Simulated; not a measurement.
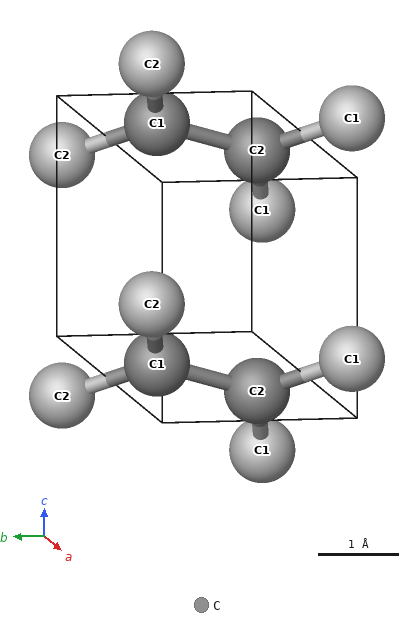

*The input geometry (ball-and-stick view of the cell of the calculation, seen at an oblique angle; neighbours outside the cell are drawn fainter; atoms are numbered from 1 in the order of the input). An atom can appear more than once, as a periodic image.*

Near neighbours in the periodic cell (some may lie outside the picture): C has 3 C at 1.42 Å.

**Run report: C, geometry relaxation**

- system: C (P6/mmm, 2 atoms in the cell)
- method: DFT PBE+D3(BJ), scalar-relativistic, plane waves, PAW, PAW set soft_1, no spin polarisation

The structure derives from a Materials Project entry. Figures and captions count atoms from 1; the log counts them from 0 in places.

Input
```yaml
crystal:
  lattice:
    - [2.4646600698, 0.0, 0.0]
    - [-1.2323300349, 2.1344582321, 0.0]
    - [0.0, 0.0, 3.5719696368]
  atoms:
    - { symbol: C, position: [0.3333333333, 0.6666666667, 0.0] }
    - { symbol: C, position: [0.6666666667, 0.3333333333, 0.0] }
basis:
  ecutwfc: 520.0
kpoints:
  mp_grid: { grid: [21, 21, 12] }
hamiltonian:
  xc: pbe
  pseudopotentials: { kind: paw, paw: { folder: soft_1 } }
  dispersion: d3bj
scf:
  occupations: { method: gaussian, width: 0.1 }
output:
  forces: true
  stress: true
  eigenvalues: true
  write_density: true
  write_potential: true
  elf: true
  volumetric_format: npy
relax:
  adjacent_minimum: "off"
  f_tol: 0.005
  max_steps: 80
  cell: { stress_tol: 0.05 }
```

Machine: 2 threads of Arm Neoverse V1, 24 GiB of memory available, shared host.

Command:
```bash
dft run input.yaml --threads 2 --pin off --max-ram 4096MiB --backend cpu --events-out ev --progress --plain --runs-dir out
```

What the program printed
```
Engine: dft, aarch64-unknown-linux-gnu
Pseudopotentials: kind: paw
Pseudopotential: C, paw, valence charge 4, recommended cutoff 420 eV (normal), [file]
Functional definition: PBE
  parameter kappa = 0.804
  parameter beta = 0.06672455060314922
  exchange = pbe_x(kappa = kappa, mu = beta*pi^2/3)
  correlation = pbe_c(beta = beta)
Crystal: 2 atoms, lattice volume = 18.791 Å³
Basis set: ecut = 520 eV, 487 PW (Γ), exchange–correlation on 40×40×54 points (8 copies of the dense FFT grid, shifted against one another)
Bands: 8, of which v1, the nominal top of the filled ones, is band 4 counted from 1 (3 counted from 0)
Symmetry: 24 space group operations
Space group: P6/mmm (ITA 191), of the structure as read, at distance tolerance 2.7e-5 Å
k-points: 336 of 5292
Non-local potential: C, projectors of the file, l = 0: 2, l = 1: 2, l = 2: 1
PAW form: soft (Blöchl's): semilocal exchange-correlation on the pseudo side does not see the compensation charge
PAW one-centre angular grid: C, 110 points (default); XC on 64 Gauss nodes
Initial density: superposition of atomic densities (chi_scale 0.1, normalization cell)
Initial wavefunctions: pseudopotential atomic-orbital guess
Functional: x = pbe(κ = 0.804, μ = 0.2195149727645171), c = pbe(β = 0.06672455060314922)
SCF iter   1: F=—  HF=-503.257456 eV  |F-HF|=—  |Δ(HF+E_count)|=         —  Δρ=1.24e-1  dr2=2.57e0  ethr=3.10e-3  ⟨swp⟩=4.1  Hψ=17791  notcnv=0
preconditioner: auto → none  [metal: Δε(μ)=0.171 eV  Ē_g=19.073 eV  σ=0.100 eV  W_gap=0.49  n_scr=2 (ndim 8)  ℏωp=24.2 eV  f_vac=0.000  D(μ)=0.02/eV (n_scr^D=0)  sad-step TF]
SCF iter   2: F=—  HF=-502.682341 eV  |F-HF|=—  |Δ(HF+E_count)|=   5.75e-1  Δρ=7.67e-2  dr2=1.21e0  ethr=3.10e-3  ⟨swp⟩=2.1  Hψ=6791  notcnv=0
SCF iter   3: F=—  HF=-502.148978 eV  |F-HF|=—  |Δ(HF+E_count)|=   5.33e-1  Δρ=9.25e-3  dr2=9.61e-3  ethr=3.10e-3  ⟨swp⟩=2.8  Hψ=6347  notcnv=0
SCF iter   4: F=—  HF=-502.156007 eV  |F-HF|=—  |Δ(HF+E_count)|=   7.03e-3  Δρ=8.20e-4  dr2=2.18e-4  ethr=1.20e-4  ⟨swp⟩=2.2  Hψ=6294  notcnv=0
SCF iter   5: F=—  HF=-502.156097 eV  |F-HF|=—  |Δ(HF+E_count)|=   9.05e-5  Δρ=4.71e-5  dr2=2.05e-7  ethr=2.73e-6  ⟨swp⟩=2.5  Hψ=3995  notcnv=0
SCF iter   6: F=—  HF=-502.156110 eV  |F-HF|=—  |Δ(HF+E_count)|=   1.27e-5  Δρ=5.37e-6  dr2=3.28e-9  ethr=1.25e-9  ⟨swp⟩=10.7  Hψ=20340  notcnv=0
SCF iter   7: F=-502.156110 eV  HF=-502.156110 eV  |F-HF|=1.13e-10  |Δ(HF+E_count)|=   6.25e-9  Δρ=3.40e-7  dr2=2.22e-11  ethr=4.09e-11  ⟨swp⟩=5.1  Hψ=12857  notcnv=0
SCF 1 converged in 7 iterations: F = -502.156110 eV  dr2 = 2.22e-11
  greatest PAW one-centre occupation: 0.673 electrons in one spin orbital (limit 2), on the C atom at site 1 (counted from 0), in its partial waves of l = 0
relax step   1: F+E_penalty+E_count = -502.15610999 eV  Δ(F+E_penalty+E_count) = +0.000e0 eV  max|allowed force component| = 2.405e-16 eV/Å  Δτ_max = 0.0000 Å  P = +0.008 GPa  Ω = 18.791 Å³  (7 SCF iters, dr2 threshold 1.00e-7 eV, accepted)
Initial density: handed on by an earlier stage of this run
Initial wavefunctions: pseudopotential atomic-orbital guess (no wavefunctions were taken with the density)
iter 1 solved again at ethr=8.42e-8 eV; its pass at ethr=3.10e-3 eV (dr2=6.74e-6 eV) is discarded
SCF iter   1: F=—  HF=-502.156099 eV  |F-HF|=—  |Δ(HF+E_count)|=         —  Δρ=1.32e-6  dr2=1.24e-10  ethr=8.42e-8  ⟨swp⟩=3.4  Hψ=26057  notcnv=0
eigensolver tolerance schedule: the retry pair's looser diagonalisation over-reported the residual by 54431.27 of it (diagonalisation noise at an unbounded share of the residual, at the tolerance the schedule requests for it); recorded, not acted on — ethr = c·dr2/N_el stays at c = 1.0e-1
preconditioner: auto → none  [insulator: Δε(μ)=0.235 eV  Ē_g=18.251 eV  σ=0.100 eV  W_gap=0.50  n_scr=2 (ndim 8)  ℏωp=24.2 eV  f_vac=0.055  D(μ)=0.02/eV (n_scr^D=0)  ε∞_Penn≈2.8]
SCF iter   2: F=—  HF=-502.156110 eV  |F-HF|=—  |Δ(HF+E_count)|=   1.08e-5  Δρ=8.77e-7  dr2=8.98e-11  ethr=1.55e-12  ⟨swp⟩=3.8  Hψ=5652  notcnv=0
SCF iter   3: F=—  HF=-502.156110 eV  |F-HF|=—  |Δ(HF+E_count)|=  4.49e-10  Δρ=6.25e-7  dr2=4.35e-11  ethr=1.12e-12  ⟨swp⟩=2.0  Hψ=3127  notcnv=0
SCF iter   4: F=-502.156110 eV  HF=-502.156110 eV  |F-HF|=1.15e-11  |Δ(HF+E_count)|=  5.29e-10  Δρ=9.60e-8  dr2=9.75e-13  ethr=1.00e-12  ⟨swp⟩=4.2  Hψ=11513  notcnv=0
SCF 2 converged in 4 iterations: F = -502.156110 eV  dr2 = 9.75e-13
relax step   2: F+E_penalty+E_count = -502.15610999 eV  Δ(F+E_penalty+E_count) = -1.432e-11 eV  max|allowed force component| = 2.961e-16 eV/Å  Δτ_max = 0.0000 Å  P = +0.008 GPa  Ω = 18.791 Å³  stress off target by 1.16e-2 GPa  SCF on the basis re-selected at this cell (its energy is not comparable with the rows above)  (4 SCF iters)
```

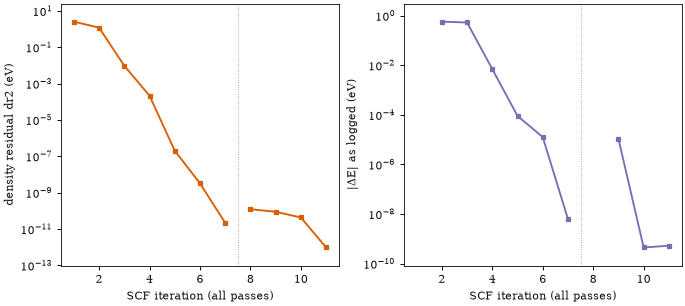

*Convergence of the self-consistent field: density residual dr2 and size of the energy change against the SCF iteration. The dotted lines part the SCF passes of the relaxation: geometry steps, rejected trials and re-solves on a re-selected basis.*

The passes take 7 and 4 iterations.

```
basis re-selected at this cell: Δ(F+E_penalty+E_count) = -1.432e-11 eV, ΔP = +0.000 GPa vs the last step (what re-selecting the basis moved, of the pressure what is left beyond the Pulay correction that the steps carried, after the strain that the cell walked since its last selection, with what the two solves' SCF thresholds leave and, on support functions, any second-order correction that the steps lacked; it is no measure of the basis error at this ecutwfc). This SCF's stress stands 1.16e-2 GPa from its target on what of the cell is left free (relax.cell.stress_tol is 5.00e-2 GPa) and its largest allowed force component is 2.96e-16 eV/Å (relax.f_tol is 5.00e-3 eV/Å): within both
SCF converged after 4 iterations
Free energy (F): -502.156110 eV
Harris-Foulkes:  -502.156110 eV  (|F-HF|=1.15e-11)
Internal energy: -502.156024 eV  (E = F + TS)
E sigma→0 (E₀):  -502.156067 eV
Entropy (-TS):   -0.000086 eV (-0.043 meV/atom)
Fermi energy:    6.339800 eV
--- Per-component energies (eV) ---
  E_band       = -22.356573
  E_kinetic    = 177.090890
  E_local      = -327.722622  (includes V_loc(G=0)·N_el)
  E_nonlocal   = 46.941688
  E_hartree    = 106.357156
  E_xc         = -93.931031
  E_vxc        = -115.670922  (∫ρ·V_xc dr)
  E_paw        = -200.222187  (= ΣΔE_a)
  E_vpaw       = -15.709911  (= ΣTr[D̂ρ^β])
  E_aug_tail   = 0.000001  (compensation charges beyond the density's cutoff)
  E_ewald      = -210.379924
  E_disp       = -0.289995  (pairwise vdW)
  E_smearing   = -0.000086  (= −TS)
  E_closure    = -0.000000  (closes the sum)
  Σ components = -502.156110   (vs F -502.156110, Δ=0.00e0)
--- Forces (eV/Å), atoms counted from 1 ---
  atom   1  C      0.00000000    -0.00000000     0.00000000
  atom   2  C      0.00000000     0.00000000     0.00000000
  max |Σ_I F_I| component: 2.22e-16 eV/Å
--- Stress (GPa, compression-positive) ---
        0.011594      -0.000000       0.000000
        0.000000       0.011594       0.000000
        0.000000       0.000000       0.000808
  P = ⅓ Tr σ = 0.0080 GPa (0.080 kbar)
--- Band table (eV; the first three rows and the last of 336) ---
  k-point 0: bands = ["-13.2691", "-0.5303", "3.3138", "3.3138", "10.1799", "14.6735", "14.6735", "17.9048"]
  k-point 1: bands = ["-13.2574", "-0.6428", "3.3151", "3.3151", "10.4545", "14.6775", "14.6775", "17.8832"]
  k-point 2: bands = ["-13.2249", "-0.9337", "3.3185", "3.3185", "11.2255", "14.6882", "14.6882", "17.8292"]
  k-point 335: bands = ["-6.1936", "-6.1936", "-4.1788", "5.9049", "5.9049", "15.6069", "21.0096", "21.0096"]
--- Relaxed structure (1 steps of the walk, 1 accepted, 1 SCFs on fresh bases) ---
  F+E_penalty+E_count = -502.15610999 eV   max|allowed force component| = 2.961e-16 eV/Å   (the final SCF, on the basis selected at the relaxed cell)
  cell:  # Å, volume = 18.7911 Å³
    - [2.4646600697769476, 0.0, 0.0]
    - [-1.2323300348884738, 2.1344582321199637, 0.0]
    - [0.0, 0.0, 3.5719696368]
  atoms:
    - { symbol: C, position: [0.3333333333333333, 0.6666666666666666, 0.0] }
    - { symbol: C, position: [0.6666666666666666, 0.3333333333333333, 0.0] }
```

Trajectory as extended XYZ (Å, eV, eV/Å), 2 frames, from step=1 to step=2
```
2
Lattice="2.4647 0.0000 0.0000 -1.2323 2.1345 0.0000 0.0000 0.0000 3.5720" Properties=species:S:1:pos:R:3:forces:R:3 step=1 energy=-502.15611 pressure_GPa=0.01
C     0.0000    1.4230    0.0000    0.0000   0.0000   0.0000
C     1.2323    0.7115    0.0000    0.0000   0.0000   0.0000
2
Lattice="2.4647 0.0000 0.0000 -1.2323 2.1345 0.0000 0.0000 0.0000 3.5720" Properties=species:S:1:pos:R:3:forces:R:3 step=2 energy=-502.15611 pressure_GPa=0.01
C     0.0000    1.4230    0.0000    0.0000   0.0000   0.0000
C     1.2323    0.7115    0.0000    0.0000   0.0000   0.0000
```

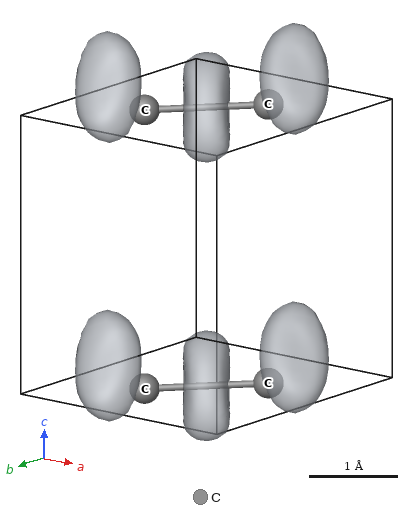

*Isosurface of the electron localisation function at 0.8 (grey), seen at an oblique angle. Core shells and regions of very low density are left out. Sticks mark near contacts. The outline is the cell set on symmetry axes.*

Along the contacts the grid gives the following. C–C (1.42 Å): the ELF peaks at about 0.95 between the atoms (a shared electron pair). In a PAW calculation such maps are meaningful between the atoms, not at the nuclei.

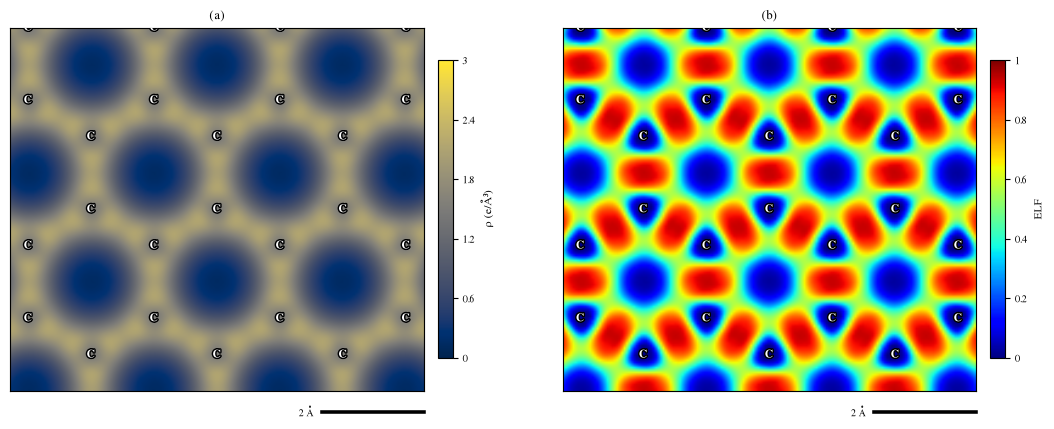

*(a) valence pseudo-density; (b) ELF on the (001) plane of the conventional cell.*

The section cuts through C sites. C–C (1.42 Å): ρ at the midpoint is about 2 e/Å³, a local maximum along the line; the ELF peaks at about 0.95 between the atoms (a covalent bond). Away from the nuclei the density in this plane falls to 0.15 e/Å³ at its lowest.

Key numbers

```tsv
quantity	value
outcome	converged
space group (tolerance 0.01 Å)	P6/mmm (191)
electrons treated	8
free energy	−502.1561 eV
Fermi energy	6.340 eV
gap on the k-point mesh	none (metallic)
pressure	0.01 GPa
final volume	18.79 Å³
largest force (length of the vector) at the end	under 0.001 eV/Å
final cell	a = 2.465 Å, b = 2.465 Å, c = 3.572 Å, α = 90.00°, β = 90.00°, γ = 120.00°
wall time	6 s (CPU time 12 s)
peak memory	0.36 GiB
```
